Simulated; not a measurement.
# Fe in Fmmm, not its usual structure: parallel and opposed starts, part 2 of 2

Wanted: the moments of Fe in Fmmm, not its usual structure and the energy of each order that was tried.

Plane-wave spin-polarised DFT; first run at PBEsol; each input names its own settings.

So far, largest site moment (μB): step 2 (run 1 (ferro ++)) 1.54.

This is not the structure that Fe takes at ambient pressure and room temperature (bcc); it is a model or a phase of other conditions.

In doubt: warnings of the run leave room for a lower electronic state (steps 3, 5), so energies may not be the lowest and differences between runs may mislead.

## 3. Start 2: antiferro q=(1/2,1/2,0) +−−+ (continued)

Level of this step: PBEsol; plane-wave spin-polarised DFT, collinear, default PAW files, self-consistent single point.

Site moment by atom:

| atom | site moment (μB) |
| --- | --- |
| Fe1 | 1.19 |
| Fe2 | -1.19 |
| Fe3 | -1.19 |
| Fe4 | 1.19 |

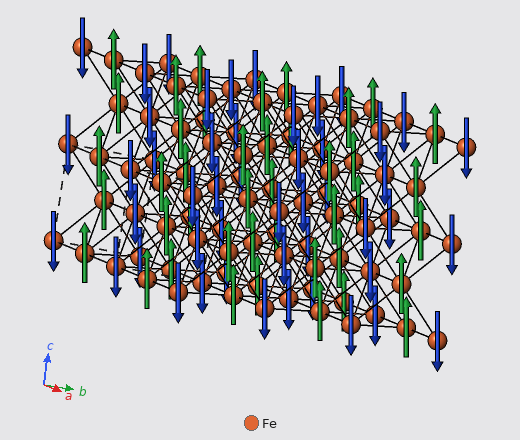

Site moment as arrows, the longest 1.19 μB. Up and down stand for the sign. Arrows give size and sign along the axis of quantisation, drawn up and down the page. The two directions have two colours. 2×3×2 cells are drawn. Some periodic images of atoms are drawn too.

The run ends antiferromagnetic, with moments up to 1.19 μB, 69.3 meV an atom above the first run in free energy.

## 4. Start 3: antiferro +−

The density is converged from the given moments; the state reached depends on that start.

input.yaml reads:

```yaml
crystal:
  lattice:
    - [1.7000753688, -1.7262356591, 0.0]
    - [1.7000753688, 1.7262356591, 0.0]
    - [0.0, 0.0, 3.7097032485]
  atoms:
    - { symbol: Fe, position: [0.5, 0.5, 0.5], spin: 2.8 }
    - { symbol: Fe, position: [0.0, 0.0, 0.0], spin: -2.8 }
magnetization:
  spin_polarized: true
kpoints:
  mp_grid: { grid: [18, 18, 12] }
hamiltonian:
  xc: pbesol
scf:
  occupations: { method: fermi_dirac, width: 0.1 }
checkpoint:
  write: ground.run
  compress: false
  write_wavefunctions: false
  write_every: 100000
```

The run is started by

```console
$ dft run input.yaml --threads 2 --pin off --max-ram 5120MiB --backend cpu --events-out ev --progress --plain --runs-dir out
```

Numbers of over 12 decimals in the logs are rounded to 6 here.

The log of the run:

```text
[...]
Crystal: 2 atoms, lattice volume = 21.774 Å³
Basis set: ecut = 420 eV, 413 PW (Γ)
Bands: 23, of which v1, the nominal top of the filled ones, is band 16 counted from 1 (15 counted from 0)
Symmetry: 8 space group operations
[...]
k-points: 637 of 3888
[...]
Starting moments: Σ|m| = 5.6 μB on 2 of 2 sites
[...]
SCF converged after 11 iterations
Magnetization: 0.0000 μB (16.0000 up, 16.0000 down)
Absolute magnetization: 3.1988 μB (∫|ρ↑−ρ↓|, with the PAW one-centre terms)
[...]
Per-site moments (μB) at R_I (Å): [(1.539679, 0.999421), (-1.539677, 0.999421)]
Free energy (F): -8897.610518 eV
[...]
Internal energy: -8897.527630 eV  (E = F + TS)
E sigma→0 (E₀):  -8897.569074 eV
Entropy (-TS):   -0.082887 eV (-41.444 meV/atom)
Fermi energy:    19.542936 eV
[...]
```

Elapsed: 28 s, on 2 threads of Arm Neoverse V1, shared host; peak memory 0.74 GiB.

Site moment by atom:

| atom | site moment (μB) |
| --- | --- |
| Fe1 | 1.54 |
| Fe2 | -1.54 |

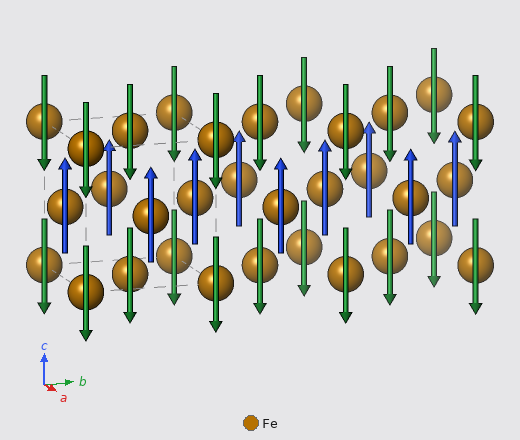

Site moment as arrows, the longest 1.54 μB. Up and down stand for the sign. Arrows give size and sign along the axis of quantisation, drawn up and down the page. The two directions have two colours. 1×3×1 conventional cells are drawn. Some periodic images of atoms are drawn too.

The run ends antiferromagnetic, with moments up to 1.54 μB.

## 5. Order 4, typed as antiferro q=(1/2,1/2,0) +−+−

The density is converged from the given moments; the state reached depends on that start.

This order needs a doubled cell of 4 atoms.

input.yaml, the sections that differ from step 4:

```yaml
crystal:
  lattice:
    - [3.4001507376, -3.4524713182, 0.0]
    - [3.4001507376, 0.0, 0.0]
    - [0.0, 0.0, 3.7097032485]
  atoms:
    - { symbol: Fe, position: [0.0, 0.5, 0.5], spin: 2.8 }
    - { symbol: Fe, position: [0.5, 0.5, 0.5], spin: -2.8 }
    - { symbol: Fe, position: [0.0, 0.0, 0.0], spin: 2.8 }
    - { symbol: Fe, position: [0.5, 0.0, 0.0], spin: -2.8 }
kpoints:
  mp_grid: { grid: [9, 18, 12] }
# magnetization, hamiltonian, scf, checkpoint: as in step 4
```

The log of the run:

```text
[...]
Crystal: 4 atoms, lattice volume = 43.548 Å³
Basis set: ecut = 420 eV, 853 PW (Γ)
Bands: 46, of which v1, the nominal top of the filled ones, is band 32 counted from 1 (31 counted from 0)
Symmetry: 16 space group operations
[...]
k-points: 350 of 1944
[...]
Starting moments: Σ|m| = 11.2 μB on 4 of 4 sites
[...]
Absolute magnetization: 5.2848 μB (∫|ρ↑−ρ↓|, with the PAW one-centre terms)
[...]
Per-site moments (μB) at R_I (Å): [(1.272625, 0.999421), (-1.272625, 0.999421), (1.272625, 0.999421), (-1.272625, 0.999421)]
Free energy (F): -17794.993810 eV
[...]
Internal energy: -17794.769896 eV  (E = F + TS)
E sigma→0 (E₀):  -17794.881853 eV
Entropy (-TS):   -0.223913 eV (-55.978 meV/atom)
Fermi energy:    19.528893 eV
[...]
[key lines of the parts left out:]
SCF converged after 11 iterations
Magnetization: 0.0000 μB (32.0000 up, 32.0000 down)
```

Run time: 74 s. Hardware: 2 threads; peak memory 1.3 GiB.

The run ends antiferromagnetic, with moments up to 1.27 μB, 56.8 meV an atom above the first run in free energy.

Between step 3 and this run (start moments [2.8, -2.8, 2.8, -2.8] μB and initial order antiferro q=(1/2,1/2,0) +-+-) the value for the largest site moment moves from 1.19 μB to 1.27 μB (+7 %).

## 6. The states side by side

Lowest of the starts tried; no proof of the ground state; «order kept» is no where a typed moment turned over or fell under 0.15 μB. Ranking, by row:

| typed order | final state | order kept | energy over the lowest (meV an atom) | energy (meV a magnetic atom) | largest moment (μB) | net moment (μB a cell) | atoms |
| --- | --- | --- | --- | --- | --- | --- | --- |
| antiferro +- | antiferromagnetic | yes | 0 | 0 | 1.54 | 0 | 2 |
| ferro ++ | antiferromagnetic | no | 0 | 0 | 1.54 | 0 | 2 |
| antiferro q=(1/2,1/2,0) +-+- | antiferromagnetic | yes | 56.81 | 56.81 | 1.273 | 0 | 4 |
| antiferro q=(1/2,1/2,0) +--+ | antiferromagnetic | yes | 69.31 | 69.31 | 1.186 | 0 | 4 |

## 7. Summary of results

| Property | Result |
| --- | --- |
| lowest state found | antiferromagnetic (typed antiferro +−) |
| largest site moment in that state | 1.54 μB |
| net moment a cell in that state | 0 μB |
| next state | antiferromagnetic, 56.8 meV a magnetic atom higher |

Of the runs that finished, the antiferromagnetic state from the start «antiferro +−» lies lowest, with moments up to 1.54 μB, 57 meV a magnetic atom below the next, another antiferromagnetic state. 1 of 4 starts lost or turned typed moments, so their energies belong to the state reached, not the one typed.

What this leaves open: Only free energies at a smearing of 0.1 eV are compared; with states at the Fermi level the differences shift at zero width. Only 3 distinct end states were reached, which is no proof of the ground state: further patterns and wavevectors are not in the ranking. The cell is a computed entry of a database, at its computed volume; whether it is the phase that this substance takes at low temperature was not checked, so the results belong to this structure alone.

[Logs and program files are shortened in this print: banners, set-up blocks, solver, clock and traceback lines can be left out without a mark of their own.]

[Logs are printed without paths, hosts, clocks, repeated set-up lines and the standing remarks that a program may print on its own settings, such as how far it seeks lower states.]

[Hosts, paths, dates, database ids (printed as entryN), source tags and the programs' standing remarks are cut or masked in the printed files.]

[Where a cell is said to come from a database of computed structures, the database is the Materials Project.]
